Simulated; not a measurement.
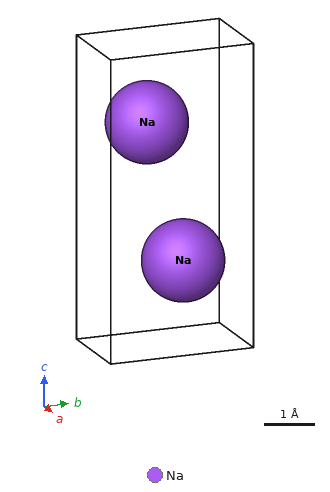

Fig. 1: The input geometry (spheres-only view of the cell of the calculation, seen slightly off an axis).

## Single-point calculation, with input and output: Na (charge +0.2)

System: Na (P6₃/mmc, 2 atoms in the cell, total charge +0.2).
Method: DFT PBE, scalar-relativistic, plane waves, PAW, no spin polarisation.

The structure derives from an entry of the Crystallography Open Database.

**Input file**
```yaml
crystal:
  lattice:
    - [3.767, 0.0, 0.0]
    - [-1.8835, 3.2623176961, 0.0]
    - [0.0, 0.0, 6.154]
  atoms:
    - { symbol: Na, position: [0.3333333333, 0.6666666667, 0.25] }
    - { symbol: Na, position: [0.6666666667, 0.3333333333, 0.75] }
total_charge: 0.2
basis:
  ecutwfc: 500
  fft_grid_basis: typed
kpoints:
  mp_grid: { grid: [12, 12, 6] }
hamiltonian:
  xc: pbe
  pseudopotentials: { kind: paw }
scf:
  occupations: { method: gaussian, width: 0.05 }
output:
  forces: true
  stress: true
  eigenvalues: true
  bader: true
  write_density: true
  volumetric_format: npy
```

Run on 1 thread of Arm Neoverse N1, 98 GiB of memory available, shared host.

Run as:
```bash
dft run input.yaml --threads 1 --pin off --max-ram 2560MiB --backend cpu --events-out ev --progress --plain --runs-dir out
```

**What the program printed**
```
Engine: dft, aarch64-unknown-linux-gnu
Pseudopotentials: kind: paw
Pseudopotential: Na, paw, valence charge 9, recommended cutoff 420 eV (normal), Na.paw
Functional definition: PBE
  parameter kappa = 0.804
  parameter beta = 0.06672455060314922
  exchange = pbe_x(kappa = kappa, mu = beta*pi^2/3)
  correlation = pbe_c(beta = beta)
Crystal: 2 atoms, lattice volume = 75.627 Å³
Basis set: ecut = 500 eV, 1919 PW (Γ), exchange–correlation on 60×60×90 points (8 copies of the dense FFT grid, shifted against one another)
Bands: 13, of which v1, the nominal top of the filled ones, is band 9 counted from 1 (8 counted from 0)
Symmetry: 24 space group operations
Space group: P63/mmc (ITA 194), of the structure as read, at distance tolerance 4.2e-5 Å
k-points: 76 of 864
Non-local potential: Na, projectors of the file, l = 0: 3, l = 1: 2, l = 2: 1
PAW form: soft (Blöchl's): semilocal exchange-correlation on the pseudo side does not see the compensation charge
PAW one-centre angular grid: Na, 110 points (default); XC on 64 Gauss nodes
Initial density: superposition of atomic densities (neutral atoms scaled as one to the charged cell's electrons: chi_scale 0, normalization atom), corrected by the library's trained network
Initial wavefunctions: pseudopotential atomic-orbital guess
Functional: x = pbe(κ = 0.804, μ = 0.2195149727645171), c = pbe(β = 0.06672455060314922)
SCF iter   1: F=—  HF=-2973.316461 eV  |F-HF|=—  |Δ(HF+E_count)|=         —  Δρ=2.34e-2  dr2=2.89e-1  ethr=1.77e-3  ⟨swp⟩=4.7  Hψ=5182  notcnv=0
preconditioner: auto → none  [insulator: Δε(μ)=0.096 eV  Ē_g=4.822 eV  σ=0.050 eV  W_gap=0.62  n_scr=10 (ndim 8)  ℏωp=5.7 eV  f_vac=0.000  D(μ)=1.73/eV (n_scr^D=8)  ε∞_Penn≈2.4]
SCF iter   2: F=—  HF=-2973.163390 eV  |F-HF|=—  |Δ(HF+E_count)|=   1.53e-1  Δρ=4.11e-3  dr2=1.72e-2  ethr=1.62e-3  ⟨swp⟩=2.0  Hψ=2411  notcnv=0  defer=21
SCF iter   3: F=—  HF=-2973.154607 eV  |F-HF|=—  |Δ(HF+E_count)|=   8.78e-3  Δρ=1.05e-3  dr2=1.29e-3  ethr=9.68e-5  ⟨swp⟩=3.0  Hψ=1668  notcnv=0  defer=21
SCF iter   4: F=—  HF=-2973.153785 eV  |F-HF|=—  |Δ(HF+E_count)|=   8.23e-4  Δρ=8.06e-5  dr2=1.34e-6  ethr=7.24e-6  ⟨swp⟩=2.0  Hψ=1503  notcnv=0  defer=21
SCF iter   5: F=—  HF=-2973.153785 eV  |F-HF|=—  |Δ(HF+E_count)|=   3.39e-7  Δρ=7.55e-6  dr2=2.59e-8  ethr=7.51e-9  ⟨swp⟩=2.0  Hψ=1544  notcnv=0  defer=21
SCF iter   6: F=-2973.153785 eV  HF=-2973.153785 eV  |F-HF|=1.31e-10  |Δ(HF+E_count)|=   4.87e-8  Δρ=4.99e-7  dr2=7.85e-11  ethr=1.46e-10  ⟨swp⟩=3.5  Hψ=3956  notcnv=0
SCF 1 converged in 6 iterations: F = -2973.153785 eV  dr2 = 7.85e-11
  greatest PAW one-centre occupation: 0.999 electrons in one spin orbital (limit 2), on the Na atom at site 1 (counted from 0), in its partial waves of l = 0
SCF converged after 6 iterations
Free energy (F): -2973.153785 eV
Harris-Foulkes:  -2973.153785 eV  (|F-HF|=1.31e-10)
Internal energy: -2973.151620 eV  (E = F + TS)
E sigma→0 (E₀):  -2973.152702 eV
Entropy (-TS):   -0.002165 eV (-1.083 meV/atom)
Fermi energy:    1.609271 eV
--- Per-component energies (eV) ---
  E_band       = -483.162150
  E_kinetic    = 239.432439
  E_local      = -2898.457731  (includes V_loc(G=0)·N_el)
  E_nonlocal   = 229.921663
  E_hartree    = 1061.491739
  E_xc         = -75.565999
  E_vxc        = -97.068435  (∫ρ·V_xc dr)
  E_paw        = -526.337868  (= ΣΔE_a)
  E_vpaw       = -79.973441  (= ΣTr[D̂ρ^β])
  E_aug_tail   = -0.000002  (compensation charges beyond the density's cutoff)
  E_ewald      = -1003.635862
  E_smearing   = -0.002165  (= −TS)
  E_closure    = 0.000000  (closes the sum)
  E_deformation_potential = 1.224054  (in the stress; not in F)
  Σ components = -2973.153785   (vs F -2973.153785, Δ=0.00e0)
--- Forces (eV/Å), atoms counted from 1 ---
  atom   1  Na     0.00000000     0.00000000     0.00000000
  atom   2  Na     0.00000000    -0.00000000    -0.00000000
  max |Σ_I F_I| component: 7.23e-20 eV/Å
--- Stress (GPa, compression-positive) ---
        0.689320       0.000000       0.000000
        0.000000       0.689320       0.000000
        0.000000       0.000000       0.669164
  P = ⅓ Tr σ = 0.6826 GPa (6.826 kbar)
--- Band table (eV; the first three rows and the last of 76) ---
  k-point 0: bands = ["-51.3028", "-51.3012", "-23.2424", "-23.2150", "-23.2150", "-23.2104", "-23.2104", "-23.2102", "-1.4305", "2.3580", "2.7373", "11.6781", "11.6781"]
  k-point 1: bands = ["-51.3027", "-51.3013", "-23.2402", "-23.2146", "-23.2146", "-23.2124", "-23.2107", "-23.2107", "-1.3167", "1.3436", "3.9459", "11.1455", "11.7643"]
  k-point 2: bands = ["-51.3024", "-51.3016", "-23.2344", "-23.2183", "-23.2138", "-23.2138", "-23.2116", "-23.2116", "-0.9768", "0.3620", "5.5104", "9.1684", "12.0028"]
  k-point 75: bands = ["-51.3007", "-51.3007", "-23.2360", "-23.2360", "-23.2297", "-23.2297", "-23.2164", "-23.2164", "3.8600", "3.8600", "4.0307", "4.0307", "4.8508"]
--- Bader charges: 2 sites ---
  site symbol  charge [e]  shift [e] shared [e]
     0     Na      0.1023     0.0000     0.1000
     1     Na      0.1023     0.0000     0.1000
  maxima off the nuclei: 2, with 0.0047 electrons
  on the straight line to a nucleus their density falls by 1.9e-6 of itself; PAW files or a low cutoff
  can make one that falls by little (a run on other files and one at a higher cutoff tell): if they did, read the shared
  charge, to which what the maxima have on the atom's side is counted
  estimated error of the sums over rays = 6.9e-5 e
```

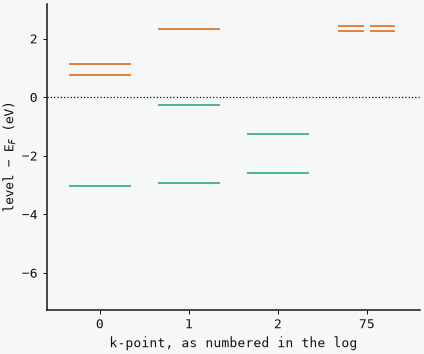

Fig. 2: Kohn–Sham levels near the Fermi level (dotted) at the few k-points that the log prints; levels within 0.02 eV of each other stand side by side. The system is metallic on the full mesh.

**Results in brief**

```json
{"quantity": "outcome", "value": "converged"}
{"quantity": "space group (tolerance 0.01 Å)", "value": "P6₃/mmc (194)"}
{"quantity": "electrons treated", "value": "17.800"}
{"quantity": "free energy", "value": "−2973.1538 eV"}
{"quantity": "Fermi energy", "value": "1.609 eV"}
{"quantity": "gap on the k-point mesh", "value": "none (metallic)"}
{"quantity": "pressure", "value": "0.68 GPa"}
{"quantity": "largest force (length of the vector)", "value": "under 0.001 eV/Å"}
{"quantity": "wall time", "value": "22 s"}
{"quantity": "peak memory", "value": "0.36 GiB"}
```
